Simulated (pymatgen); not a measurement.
# In₂Co₃S₂: X-ray and neutron lines compared

In₂Co₃S₂ in the trigonal space group R3̄m; a = 5.317 Å and c = 13.666 Å. Both patterns were computed from this one structure by kinematic theory, for Cu Kα radiation (1.5418 Å) and neutrons of 1.594 Å (nuclear scattering alone). The axis d doesn’t depend on the wavelength, so lines of the same planes stand at the same place.

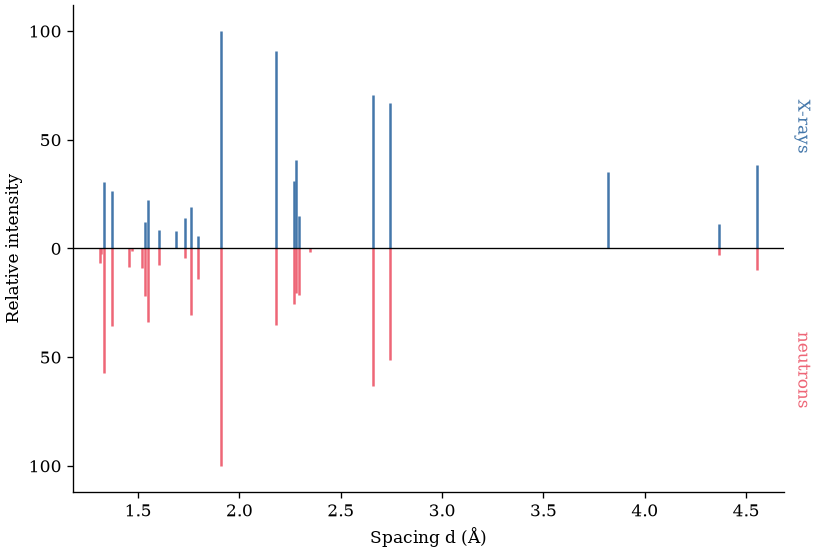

(024), at d = 1.909 Å, is the strongest line with both in the range shown. (220) goes from 30 % with X-rays to 57 % with neutrons. (202) goes from 91 % with X-rays to 35 % with neutrons. X-rays scatter from electrons, so In with 49 of them outweighs S with 16, and the atoms' scattering falls off towards small d. Neutrons scatter from nuclei, without such a fall-off, and with scattering lengths that have nothing to do with the number of electrons: 4.1 fm for In, 2.5 fm for Co and 2.8 fm for S. The X-ray pattern was computed with the atoms at rest, the neutron pattern with B factors of 0.5 to 0.8 Å². Both patterns are scaled to their strongest line in the range shown, and some weak lines are left out.

What the underlying runs cost (pymatgen, In2Co3S2), all on 1 thread of Arm Neoverse V1, shared host:

| run | wall time |
| --- | --- |
| X-ray powder pattern | 1.5 s |
| neutron powder pattern | 1.5 s |
